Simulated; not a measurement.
# AlCo (Pm-3m): pressure against volume, fitted and tested on a withheld row

System: AlCo (Pm-3m), 1 Al and 1 Co in the cell. From the study “Phonons of AlCo (Pm-3m) against volume”.

Method: DFT PBEsol, scalar-relativistic, plane waves, PAW; PAW set soft_1. Settings shared by all rows: cutoff 420 eV. The runs are without spin polarisation, although Co often carries a moment. The PAW files were made for PBE; the program adapts parts of them to the functional of the run, but their partial waves stay those of PBE, an approximation that was not tested in this session. Only the zone centre was solved, so an instability at another wavevector cannot show here.

Each row is one cell with its response, relaxed at fixed volume as far as symmetry leaves anything free; energies are extrapolated to zero smearing, and E0 is that at rest; shape and atoms are relaxed in each cell where symmetry leaves them free; all runs use 16×16×16 k points and Methfessel-Paxton smearing of 0.2 eV.

Computed values, one withheld:

```csv
volume (Å³/atom),pressure (GPa)
10.115,25.51
10.34,19.26
10.565,13.66
10.79,8.61
11.014,4.08
11.127,1.99
11.239,0.00
11.464,-3.67
11.689,?
11.914,-9.95
```

Q: What pressure should the row at volume = 11.689 Å³/atom hold? Fit a suitable law to the other rows.

**Law.** The bulk modulus is B = −dP/d ln V, and it changes with volume, so the pressure is fitted as a parabola in u = ln(V/11.127). In symbols, P = c0 + c1 u + c2 u², with pressure in GPa.

**Fit.** Least squares on 9 rows gives c0 = 1.9579, c1 = -203.894 and c2 = 444.479.

```
volume (Å³/atom)          u  computed     fit  computed − fit
          10.115  -0.095355     25.51  25.442           0.068
           10.34  -0.073355     19.26  19.306          -0.046
          10.565  -0.051828     13.66  13.719          -0.059
           10.79  -0.030755      8.61   8.649          -0.039
          11.014  -0.010207      4.08   4.085          -0.005
          11.127          0      1.99   1.958           0.032
          11.239   0.010015      0.00  -0.040           0.040
          11.464   0.029837     -3.67  -3.730           0.060
          11.914    0.06834     -9.95  -9.900          -0.050
```

At V = 11.127, where u = 0, the slope gives B = −dP/d ln V = 204 GPa. The fit crosses zero pressure at u = 0.00981, V = 11.24 Å³/atom.

**Prediction.** At volume = 11.689 Å³/atom, u = 0.049274, so the law predicts -7.010 GPa. The computed value is -6.98 GPa, 0.030 above the prediction (0.4 % of it). The row lies between fitted rows, so this is an interpolation. The miss is smaller than the rms residual of the fit, 0.048.

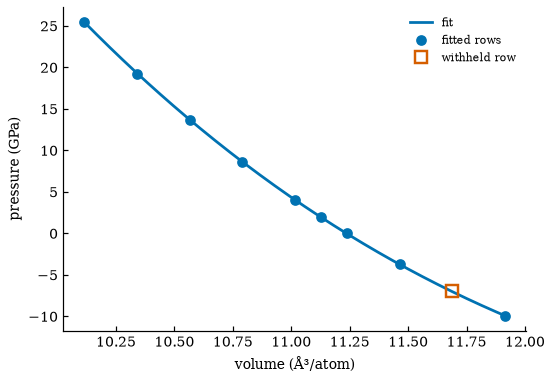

The rows, the fitted law and the withheld row.

Measured cost of this study's runs, whether or not they are used above (PBEsol, AlCo, 2 atoms, cutoff 420 eV), all on 4 threads of AMD EPYC 7B13 (Zen 3), shared host:

| run | k-mesh | runs | wall time |
| --- | --- | --- | --- |
| cell relaxation | 14×14×14 | 1 | 2.5 s |
| cell relaxation | 16×16×16 | 1 | 2.7 s |
| DFPT phonons | 16×16×16 | 10 | 7 to 7.9 s each |
| SCF | 16×16×16 | 9 | 0.77 to 0.89 s each |

[Logs are printed without paths, hosts, clocks, repeated set-up lines and the standing remarks that a program may print on its own settings, such as how far it seeks lower states.]

[Hosts, paths, dates, database ids (printed as entryN), source tags and the programs' standing remarks are cut or masked in the printed files.]
